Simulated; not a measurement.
**C₃H₉Cl₃GaP: a spread of methods and bases**

How do the results and run time of C₃H₉Cl₃GaP respond when the settings are drawn wide?

Computed with an electronic-structure code, Gaussian basis. Level: the settings change from run to run.

**1. The geometry**

An earlier PBE0-D4 in a triple-zeta def2 set relaxation fixed the geometry.

SMILES `C[P+](C)(C)[Ga-]([Cl])([Cl])[Cl]`, 17 atoms, charge 0, spin multiplicity 1.

Atoms are counted from 1 here; the program's logs count them from 0.

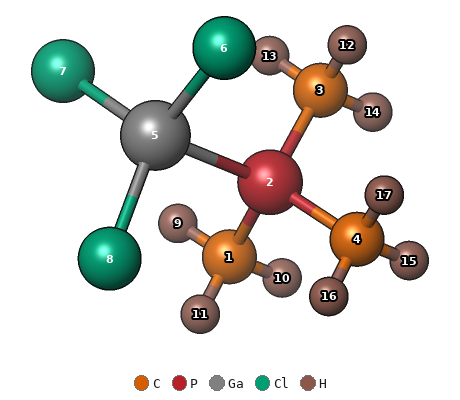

The geometry (carbon orange, phosphorus red, gallium grey, chlorine teal, hydrogen brown); atoms are numbered from 1 in the order of the file.

Coordinates:

```csv
atom,x (Å),y (Å),z (Å)
C1,0.1990,-1.2418,-1.3565
P2,0.0234,-0.1021,0.0337
C3,1.5700,-0.1592,0.9649
C4,-1.2670,-0.7700,1.1068
Ga5,-0.4889,2.1130,-0.6960
Cl6,-0.6237,3.2150,1.1715
Cl7,1.2163,2.6127,-1.9461
Cl8,-2.3678,1.8498,-1.7543
H9,0.9939,-0.8787,-2.0101
H10,0.4339,-2.2522,-1.0163
H11,-0.7335,-1.2512,-1.9232
H12,1.4834,0.5004,1.8300
H13,2.3761,0.2121,0.3299
H14,1.7988,-1.1740,1.2961
H15,-1.0266,-1.7826,1.4363
H16,-2.2111,-0.7747,0.5595
H17,-1.3763,-0.1163,1.9737
```

**2. rPW86-PBE/cc-pVDZ**

This run has charge +1, multiplicity 2, D4 dispersion.

The input, in.yaml:

```yaml
crystal:
  periodic: [false, false, false]
  atoms:
    - {symbol: C, position_ang: [0.199043, -1.241846, -1.356520]}
    - {symbol: P, position_ang: [0.023362, -0.102094, 0.033686]}
    - {symbol: C, position_ang: [1.569977, -0.159243, 0.964937]}
    - {symbol: C, position_ang: [-1.266961, -0.770012, 1.106769]}
    - {symbol: Ga, position_ang: [-0.488878, 2.112972, -0.695961]}
    - {symbol: Cl, position_ang: [-0.623704, 3.214957, 1.171530]}
    - {symbol: Cl, position_ang: [1.216320, 2.612694, -1.946116]}
    - {symbol: Cl, position_ang: [-2.367793, 1.849776, -1.754298]}
    - {symbol: H, position_ang: [0.993900, -0.878667, -2.010106]}
    - {symbol: H, position_ang: [0.433903, -2.252190, -1.016304]}
    - {symbol: H, position_ang: [-0.733543, -1.251172, -1.923188]}
    - {symbol: H, position_ang: [1.483403, 0.500352, 1.830004]}
    - {symbol: H, position_ang: [2.376085, 0.212079, 0.329924]}
    - {symbol: H, position_ang: [1.798838, -1.173986, 1.296070]}
    - {symbol: H, position_ang: [-1.026596, -1.782587, 1.436344]}
    - {symbol: H, position_ang: [-2.211090, -0.774712, 0.559481]}
    - {symbol: H, position_ang: [-1.376277, -0.116319, 1.973737]}
basis:
  gaussian: {orbitals: cc-pVDZ}
total_charge: 1
magnetization: {spin_polarized: true, initial_magnetization: 1}
hamiltonian: {xc: {name: rPW86-PBE}, dispersion: d4}
output: {forces: true}
```

The run is started by

```console
> dft run in.yaml --threads 4 --pin off --events-out ev --progress --plain --max-ram 66560MiB --backend cpu
```

The program printed (excerpt; [...] marks lines left out):

```text
Functional definition: rPW86-PBE
  name "rPW86-PBE"
  cite "Murray, Lee & Langreth, J. Chem. Theory Comput. 5, 2754 (2009) doi:10.1021/ct900365q"
  cite "Perdew, Burke & Ernzerhof, Phys. Rev. Lett. 77, 3865 (1996) doi:10.1103/PhysRevLett.77.3865"
  parent pbe
[...]
2494 factors; their error is unknown
[...]
mean field -102557.60785611 eV, -3768.9225726688 hartree, gradient 4.2e-6 eV, S^2 0.751406; 10 other end points of the search recorded, 0 dependent functions left out
[...]
reference -102557.60798540 eV, -3768.9225774199 hartree; 62, 61 occupied and 124, 125 virtual orbitals, 2494 factors
Total energy: -102558.31405772 eV, -3768.9485250992 hartree
Atom 0 at     0.199043    -1.241846    -1.356520 Å, force    -0.127371     0.445108    -0.618051 eV/Å
Atom 1 at     0.023362    -0.102094     0.033686 Å, force     0.362057    -1.564572     0.514697 eV/Å
Atom 2 at     1.569977    -0.159243     0.964937 Å, force     0.239520     0.734517     0.001414 eV/Å
Atom 3 at    -1.266961    -0.770012     1.106769 Å, force    -0.518342     0.571682     0.039549 eV/Å
Atom 4 at    -0.488878     2.112972    -0.695961 Å, force    -0.221128     0.958129    -0.315726 eV/Å
Atom 5 at    -0.623704     3.214957     1.171530 Å, force     0.017134     0.041205     0.484205 eV/Å
Atom 6 at     1.216320     2.612694    -1.946116 Å, force     0.427938    -0.092901    -0.211077 eV/Å
Atom 7 at    -2.367793     1.849776    -1.754298 Å, force    -0.372759    -0.263965    -0.169137 eV/Å
Atom 8 at     0.993900    -0.878667    -2.010106 Å, force     0.364031     0.086641    -0.318946 eV/Å
Atom 9 at     0.433903    -2.252190    -1.016304 Å, force     0.102697    -0.388549     0.374965 eV/Å
Atom 10 at    -0.733543    -1.251172    -1.923188 Å, force    -0.395935    -0.076705    -0.280498 eV/Å
Atom 11 at     1.483403     0.500352     1.830004 Å, force     0.019556     0.250481     0.422443 eV/Å
Atom 12 at     2.376085     0.212079     0.329924 Å, force     0.411765     0.123844    -0.237349 eV/Å
Atom 13 at     1.798838    -1.173986     1.296070 Å, force    -0.089642    -0.539327     0.050259 eV/Å
Atom 14 at    -1.026596    -1.782587     1.436344 Å, force     0.307387    -0.454657     0.030262 eV/Å
Atom 15 at    -2.211090    -0.774712     0.559481 Å, force    -0.447026    -0.060488    -0.194056 eV/Å
Atom 16 at    -1.376277    -0.116319     1.973737 Å, force    -0.079882     0.229559     0.427047 eV/Å
Dipole moment:     0.372501    -1.612069     0.531025 e Å
```

Run time: 48 s. Hardware: 4 threads of AMD EPYC 7R13, shared host; peak memory 1.2 GiB.

Largest force 1.686 eV/Å, ⟨S²⟩ 0.751.

**3. wB97X/def2-mTZVP**

This run has density fitting with def2-universal-jkfit, a point charge of -1.00 e beside it, high accuracy, the search for lower states set to light.

in.yaml: that of step 2 with these lines changed.

```diff
@@ -21,6 +21,6 @@
 basis:
-  gaussian: {orbitals: cc-pVDZ}
-total_charge: 1
-magnetization: {spin_polarized: true, initial_magnetization: 1}
-hamiltonian: {xc: {name: rPW86-PBE}, dispersion: d4}
+  gaussian: {orbitals: def2-mTZVP, fitting: {mean_field: def2-universal-jkfit}, point_charges: [{charge: -1.00, position_ang: [5.326, 0.790, -0.915]}]}
+hamiltonian: {xc: {name: wB97X}}
+accuracy: high
+scf: {lower_state_search: light}
 output: {forces: true}
```

Launched as before.

The program printed (excerpt; [...] marks lines left out):

```text
Functional definition: wB97X
  name "wB97X"
  cite "Chai & Head-Gordon, J. Chem. Phys. 128, 084106 (2008) doi:10.1063/1.2834918"
  cite "Becke, J. Chem. Phys. 107, 8554 (1997) doi:10.1063/1.475007"
[...]
  # The coefficients of nought are those of the uniform gas.
[...]
      + exact_x_lr(omega)
[...]
      + integral(e_c_pw_opposite_spin*poly(b97_u_opposite, 1, cos1, cos2, cos3, cos4))
1165 factors; integrals over basis functions are off by at most 3.3e-1 eV
1165 factors; integrals over basis functions are off by at most 2.2e-8 eV
[...]
mean field -102501.30761078 eV, -3766.8535768144 hartree, gradient 4.9e-8 eV, S^2 0.000000; 0 other end points of the search recorded, 0 dependent functions left out
[...]
reference -102501.30760655 eV, -3766.8535766592 hartree; 62, 62 occupied and 146, 146 virtual orbitals, 1165 factors
Total energy: -102501.30760655 eV, -3766.8535766592 hartree
[...]
Atom 7 at    -2.367793     1.849776    -1.754298 Å, force    -0.334233     0.015485    -0.122919 eV/Å
Atom 8 at     0.993900    -0.878667    -2.010106 Å, force     0.019063    -0.050507     0.042741 eV/Å
Atom 9 at     0.433903    -2.252190    -1.016304 Å, force     0.023558     0.043613    -0.038206 eV/Å
Atom 10 at    -0.733543    -1.251172    -1.923188 Å, force     0.031724    -0.045964    -0.027188 eV/Å
Atom 11 at     1.483403     0.500352     1.830004 Å, force     0.061137    -0.019492    -0.019747 eV/Å
Atom 12 at     2.376085     0.212079     0.329924 Å, force     0.236056    -0.010832     0.031535 eV/Å
Atom 13 at     1.798838    -1.173986     1.296070 Å, force     0.024075     0.051128    -0.033598 eV/Å
Atom 14 at    -1.026596    -1.782587     1.436344 Å, force    -0.031540     0.034613     0.015401 eV/Å
Atom 15 at    -2.211090    -0.774712     0.559481 Å, force    -0.021912    -0.036247     0.077695 eV/Å
Atom 16 at    -1.376277    -0.116319     1.973737 Å, force    -0.019824    -0.054947    -0.007110 eV/Å
Dipole moment:     0.854917    -1.653990     0.471887 e Å
```

It took 30 s on 4 threads of AMD EPYC 7R13, shared host; peak memory 1.7 GiB.

Largest force 0.648 eV/Å, dipole 9.23 D.

**4. RPBE/aug-pcseg-2**

Options: multiplicity 3, a grid of angular degree 23, the search for lower states set to off.

in.yaml: that of step 3 with these lines changed.

```diff
@@ -21,6 +21,6 @@
 basis:
-  gaussian: {orbitals: def2-mTZVP, fitting: {mean_field: def2-universal-jkfit}, point_charges: [{charge: -1.00, position_ang: [5.326, 0.790, -0.915]}]}
-hamiltonian: {xc: {name: wB97X}}
-accuracy: high
-scf: {lower_state_search: light}
+  gaussian: {orbitals: aug-pcseg-2, final_grid: {core_spheres: 8, valence_spheres: 7, degree: 23}}
+magnetization: {spin_polarized: true, initial_magnetization: 2}
+hamiltonian: {xc: {name: RPBE}}
+scf: {lower_state_search: off}
 output: {forces: true}
```

The run is started by

```console
> dft run in.yaml --threads 4 --pin off --events-out ev --progress --plain --max-ram 66560MiB --backend cuda --devices 0, --max-vram 37GiB
```

The program printed (excerpt; [...] marks lines left out):

```text
Functional definition: RPBE
  name "RPBE"
  cite "Hammer, Hansen & Nørskov, Phys. Rev. B 59, 7413 (1999) doi:10.1103/PhysRevB.59.7413"
  cite "Perdew, Burke & Ernzerhof, Phys. Rev. Lett. 77, 3865 (1996) doi:10.1103/PhysRevLett.77.3865"
[...]
2891 factors; their error is unknown
[...]
mean field -102491.57083881 eV, -3766.4957570444 hartree, gradient 6.2e-6 eV, S^2 2.002208; 0 other end points of the search recorded, 0 dependent functions left out
[...]
reference -102491.57092802 eV, -3766.4957603228 hartree; 63, 61 occupied and 541, 543 virtual orbitals, 2891 factors
Total energy: -102491.57092802 eV, -3766.4957603228 hartree
Atom 0 at     0.199043    -1.241846    -1.356520 Å, force    -0.040118     0.102153    -0.347790 eV/Å
Atom 1 at     0.023362    -0.102094     0.033686 Å, force     0.523467    -2.257050     0.751632 eV/Å
[...]
Atom 9 at     0.433903    -2.252190    -1.016304 Å, force     0.037467    -0.144452     0.124906 eV/Å
Atom 10 at    -0.733543    -1.251172    -1.923188 Å, force    -0.269587    -0.039574    -0.195344 eV/Å
Atom 11 at     1.483403     0.500352     1.830004 Å, force     0.021802     0.181960     0.288156 eV/Å
Atom 12 at     2.376085     0.212079     0.329924 Å, force     0.284249     0.091917    -0.161229 eV/Å
Atom 13 at     1.798838    -1.173986     1.296070 Å, force    -0.024681    -0.190257     0.019323 eV/Å
Atom 14 at    -1.026596    -1.782587     1.436344 Å, force     0.102328    -0.163607     0.013181 eV/Å
Atom 15 at    -2.211090    -0.774712     0.559481 Å, force    -0.311108    -0.035811    -0.131376 eV/Å
Atom 16 at    -1.376277    -0.116319     1.973737 Å, force    -0.067119     0.163646     0.292229 eV/Å
Dipole moment:     0.367860    -1.590355     0.524488 e Å
Checks for a lower state left out: stability, starts, cluster_reference, orbital_swaps, neighbouring_geometries, increment
```

It took 20 s on 1 × H100 (card shared with other runs) with 4 threads of AMD EPYC 7R13, shared host; peak host memory 1.3 GiB.

Largest force 2.436 eV/Å, dipole 8.24 D, ⟨S²⟩ 2.002.

**5. wB97M-V/def2-TZVP**

This run has atoms shaken by 0.03 Å, a point charge of 0.50 e beside it.

The input, in.yaml:

```yaml
crystal:
  periodic: [false, false, false]
  atoms:
    - {symbol: C, position_ang: [0.176729, -1.253634, -1.377169]}
    - {symbol: P, position_ang: [0.038259, -0.111296, 0.033717]}
    - {symbol: C, position_ang: [1.567621, -0.141013, 0.936549]}
    - {symbol: C, position_ang: [-1.277241, -0.752584, 1.141276]}
    - {symbol: Ga, position_ang: [-0.463977, 2.144286, -0.752441]}
    - {symbol: Cl, position_ang: [-0.612694, 3.229277, 1.159225]}
    - {symbol: Cl, position_ang: [1.189354, 2.555314, -1.947922]}
    - {symbol: Cl, position_ang: [-2.380668, 1.798172, -1.770160]}
    - {symbol: H, position_ang: [0.968522, -0.868081, -1.989947]}
    - {symbol: H, position_ang: [0.429101, -2.278491, -1.066418]}
    - {symbol: H, position_ang: [-0.714035, -1.246655, -1.944383]}
    - {symbol: H, position_ang: [1.518027, 0.525394, 1.841867]}
    - {symbol: H, position_ang: [2.428523, 0.244349, 0.292137]}
    - {symbol: H, position_ang: [1.807052, -1.193719, 1.307360]}
    - {symbol: H, position_ang: [-1.027820, -1.784589, 1.421888]}
    - {symbol: H, position_ang: [-2.251914, -0.782660, 0.498647]}
    - {symbol: H, position_ang: [-1.394485, -0.130317, 1.948250]}
basis:
  gaussian: {orbitals: def2-TZVP, point_charges: [{charge: 0.50, position_ang: [5.360, 0.491, -0.576]}]}
hamiltonian: {xc: {name: wB97M-V}}
```

The command is unchanged.

The program printed (excerpt; [...] marks lines left out):

```text
Functional definition: wB97M-V
  name "wB97M-V"
  cite "Mardirossian & Head-Gordon, J. Chem. Phys. 144, 214110 (2016) doi:10.1063/1.4952647"
  cite "Becke, J. Chem. Phys. 107, 8554 (1997) doi:10.1063/1.475007"
  cite "Vydrov & Van Voorhis, J. Chem. Phys. 133, 244103 (2010) doi:10.1063/1.3521275"
  # Of w^i u^j: cxij and so on, Table III.
[...]
  gx(w, u) = 1 - cx + cx01*u + cx10*w
  gss(w, u) = css00 + css04*u^4 + css10*w + css20*w^2 + css43*w^4*u^3
  gos(w, u) = cos00 + cos10*w + (cos20 + cos21*u)*w^2 + (cos60 + cos61*u)*w^6
[...]
      + integral(e_c_pw_mod_opposite_spin*gos(b97_w_opposite, b97_u_opposite)) + vv10(b, c)
2398 factors; their error is unknown
549 factors; integrals over basis functions are off by at most 1.0e-5 eV
[...]
mean field -102494.03223299 eV, -3766.5862116122 hartree, gradient 3.1e-5 eV, S^2 0.000000; 0 other end points of the search recorded, 0 dependent functions left out
reference -102494.03229442 eV, -3766.5862138698 hartree; 62, 62 occupied and 281, 281 virtual orbitals, 2398 factors
Total energy: -102494.03229442 eV, -3766.5862138698 hartree
```

It took 13 s on 1 × H100 (card shared with other runs) with 4 threads of AMD EPYC 7R13, shared host; peak host memory 1 GiB.

**6. PBE/cc-pVDZ**

Set apart from the defaults: D3(BJ) dispersion.

The input, in.yaml:

```yaml
crystal:
  periodic: [false, false, false]
  atoms:
    - {symbol: C, position_ang: [0.199043, -1.241846, -1.356520]}
    - {symbol: P, position_ang: [0.023362, -0.102094, 0.033686]}
    - {symbol: C, position_ang: [1.569977, -0.159243, 0.964937]}
    - {symbol: C, position_ang: [-1.266961, -0.770012, 1.106769]}
    - {symbol: Ga, position_ang: [-0.488878, 2.112972, -0.695961]}
    - {symbol: Cl, position_ang: [-0.623704, 3.214957, 1.171530]}
    - {symbol: Cl, position_ang: [1.216320, 2.612694, -1.946116]}
    - {symbol: Cl, position_ang: [-2.367793, 1.849776, -1.754298]}
    - {symbol: H, position_ang: [0.993900, -0.878667, -2.010106]}
    - {symbol: H, position_ang: [0.433903, -2.252190, -1.016304]}
    - {symbol: H, position_ang: [-0.733543, -1.251172, -1.923188]}
    - {symbol: H, position_ang: [1.483403, 0.500352, 1.830004]}
    - {symbol: H, position_ang: [2.376085, 0.212079, 0.329924]}
    - {symbol: H, position_ang: [1.798838, -1.173986, 1.296070]}
    - {symbol: H, position_ang: [-1.026596, -1.782587, 1.436344]}
    - {symbol: H, position_ang: [-2.211090, -0.774712, 0.559481]}
    - {symbol: H, position_ang: [-1.376277, -0.116319, 1.973737]}
basis:
  gaussian: {orbitals: cc-pVDZ}
hamiltonian: {xc: {name: PBE}, dispersion: d3bj}
output: {forces: true}
```

The run is started by

```console
> dft run in.yaml --threads 4 --pin off --events-out ev --progress --plain --max-ram 66560MiB --backend cpu
```

The program printed (excerpt; [...] marks lines left out):

```text
Functional definition: PBE
  name "PBE"
  cite "Perdew, Burke & Ernzerhof, Phys. Rev. Lett. 77, 3865 (1996) doi:10.1103/PhysRevLett.77.3865"
  parent pbe
[...]
2494 factors; their error is unknown
[...]
mean field -102465.58250835 eV, -3765.5407035154 hartree, gradient 7.4e-5 eV, S^2 0.000000; 0 other end points of the search recorded, 0 dependent functions left out
[...]
reference -102465.58255593 eV, -3765.5407052642 hartree; 62, 62 occupied and 124, 124 virtual orbitals, 2494 factors
Total energy: -102466.20263960 eV, -3765.5634929185 hartree
Atom 0 at     0.199043    -1.241846    -1.356520 Å, force     0.014283    -0.074410    -0.023331 eV/Å
Atom 1 at     0.023362    -0.102094     0.033686 Å, force    -0.109902     0.471538    -0.155684 eV/Å
Atom 2 at     1.569977    -0.159243     0.964937 Å, force     0.052446    -0.044501     0.039467 eV/Å
[...]
Atom 7 at    -2.367793     1.849776    -1.754298 Å, force    -0.415358    -0.079799    -0.229772 eV/Å
Atom 8 at     0.993900    -0.878667    -2.010106 Å, force     0.390733     0.198942    -0.322524 eV/Å
Atom 9 at     0.433903    -2.252190    -1.016304 Å, force     0.118992    -0.511089     0.171696 eV/Å
Atom 10 at    -0.733543    -1.251172    -1.923188 Å, force    -0.466440     0.014297    -0.278956 eV/Å
Atom 11 at     1.483403     0.500352     1.830004 Å, force    -0.052997     0.340602     0.420848 eV/Å
Atom 12 at     2.376085     0.212079     0.329924 Å, force     0.389567     0.197296    -0.323692 eV/Å
Atom 13 at     1.798838    -1.173986     1.296070 Å, force     0.115532    -0.512509     0.167268 eV/Å
Atom 14 at    -1.026596    -1.782587     1.436344 Å, force     0.121271    -0.512056     0.166921 eV/Å
Atom 15 at    -2.211090    -0.774712     0.559481 Å, force    -0.465381     0.014067    -0.280557 eV/Å
Atom 16 at    -1.376277    -0.116319     1.973737 Å, force    -0.051133     0.341018     0.420557 eV/Å
Dipole moment:     0.372505    -1.612127     0.531057 e Å
```

It took 3.1 s on 4 threads of AMD EPYC 7R13, shared host; peak memory 0.43 GiB.

Largest force 0.552 eV/Å, dipole 8.35 D.

**7. r2SCAN50/def2-mTZVP**

Set apart from the defaults: density fitting with def2-universal-jkfit, a grid of angular degree 47, D3(BJ) dispersion.

in.yaml: that of step 6 with these lines changed.

```diff
@@ -21,4 +21,3 @@
 basis:
-  gaussian: {orbitals: cc-pVDZ}
-hamiltonian: {xc: {name: PBE}, dispersion: d3bj}
-output: {forces: true}
+  gaussian: {orbitals: def2-mTZVP, fitting: {mean_field: def2-universal-jkfit}, final_grid: {core_spheres: 20, valence_spheres: 16, degree: 47}}
+hamiltonian: {xc: {name: r2SCAN50}, dispersion: d3bj}
```

Same command.

The program printed (excerpt; [...] marks lines left out):

```text
Warning: the engine holds no damping parameters fitted to this dispersion correction and functional, so the run takes those fitted to r2scan50 beside the three-body term, which d3bj leaves out (hamiltonian.dispersion, under Limitations)
Functional definition: r2SCAN50
  name "r2SCAN50"
  cite "Bursch, Neugebauer, Ehlert & Grimme, J. Chem. Phys. 156, 134105 (2022) doi:10.1063/5.0086040"
  cite "Furness, Kaplan, Ning, Perdew & Sun, J. Phys. Chem. Lett. 11, 8208 (2020) doi:10.1021/acs.jpclett.0c02405"
  cite "Furness, Kaplan, Ning, Perdew & Sun, J. Phys. Chem. Lett. 11, 9248 (2020) doi:10.1021/acs.jpclett.0c03077"
  parent r2scan
[...]
1165 factors; integrals over basis functions are off by at most 3.3e-1 eV
[...]
mean field -102493.08304744 eV, -3766.5513296866 hartree, gradient 1.2e-5 eV, S^2 0.000000; 0 other end points of the search recorded, 0 dependent functions left out
reference -102493.08305628 eV, -3766.5513300114 hartree; 62, 62 occupied and 146, 146 virtual orbitals, 1165 factors
Total energy: -102493.35140057 eV, -3766.5611914822 hartree
```

Run time: 7 s. Hardware: 4 threads of AMD EPYC 7R13, shared host; peak memory 0.79 GiB.

**8. wB97M-V/pcseg-2**

Set apart from the defaults: finite nuclei, relativity set to none, high accuracy.

in.yaml: that of step 7 with these lines changed.

```diff
@@ -21,3 +21,5 @@
 basis:
-  gaussian: {orbitals: def2-mTZVP, fitting: {mean_field: def2-universal-jkfit}, final_grid: {core_spheres: 20, valence_spheres: 16, degree: 47}}
-hamiltonian: {xc: {name: r2SCAN50}, dispersion: d3bj}
+  gaussian: {orbitals: pcseg-2, nuclear_model: gaussian}
+hamiltonian: {xc: {name: wB97M-V}, pseudopotentials: {relativity: none}}
+accuracy: high
+output: {forces: true}
```

The run is started by

```console
> dft run in.yaml --threads 4 --pin off --events-out ev --progress --plain --max-ram 66560MiB --backend cuda --devices 0, --max-vram 37GiB
```

The program printed (excerpt; [...] marks lines left out):

```text
Functional definition: wB97M-V
  name "wB97M-V"
  cite "Mardirossian & Head-Gordon, J. Chem. Phys. 144, 214110 (2016) doi:10.1063/1.4952647"
  cite "Becke, J. Chem. Phys. 107, 8554 (1997) doi:10.1063/1.475007"
  cite "Vydrov & Van Voorhis, J. Chem. Phys. 133, 244103 (2010) doi:10.1063/1.3521275"
  # Of w^i u^j: cxij and so on, Table III.
[...]
  gx(w, u) = 1 - cx + cx01*u + cx10*w
  gss(w, u) = css00 + css04*u^4 + css10*w + css20*w^2 + css43*w^4*u^3
  gos(w, u) = cos00 + cos10*w + (cos20 + cos21*u)*w^2 + (cos60 + cos61*u)*w^6
[...]
      + integral(e_c_pw_mod_opposite_spin*gos(b97_w_opposite, b97_u_opposite)) + vv10(b, c)
7109 factors; integrals over basis functions are off by at most 3.5e-8 eV
832 factors; integrals over basis functions are off by at most 4.4e-9 eV
[...]
Atom 7 at    -2.367793     1.849776    -1.754298 Å, force     0.007980    -0.000972     0.004883 eV/Å
Atom 8 at     0.993900    -0.878667    -2.010106 Å, force    -0.064841    -0.035299     0.050317 eV/Å
Atom 9 at     0.433903    -2.252190    -1.016304 Å, force    -0.020480     0.089093    -0.030726 eV/Å
Atom 10 at    -0.733543    -1.251172    -1.923188 Å, force     0.078472    -0.003952     0.043434 eV/Å
Atom 11 at     1.483403     0.500352     1.830004 Å, force     0.012729    -0.056922    -0.067998 eV/Å
Atom 12 at     2.376085     0.212079     0.329924 Å, force    -0.061794    -0.033015     0.056367 eV/Å
Atom 13 at     1.798838    -1.173986     1.296070 Å, force    -0.020158     0.090450    -0.029330 eV/Å
Atom 14 at    -1.026596    -1.782587     1.436344 Å, force    -0.021799     0.089487    -0.028801 eV/Å
Atom 15 at    -2.211090    -0.774712     0.559481 Å, force     0.074901    -0.003340     0.049859 eV/Å
Atom 16 at    -1.376277    -0.116319     1.973737 Å, force     0.005531    -0.057687    -0.068395 eV/Å
Dipole moment:     0.373138    -1.614936     0.531989 e Å
```

It took 43 s on 1 × H100 (card shared with other runs) with 4 threads of AMD EPYC 7R13, shared host; peak host memory 2.1 GiB.

Largest force 0.117 eV/Å, dipole 8.36 D.

(Part 1 of 2 ends here.)
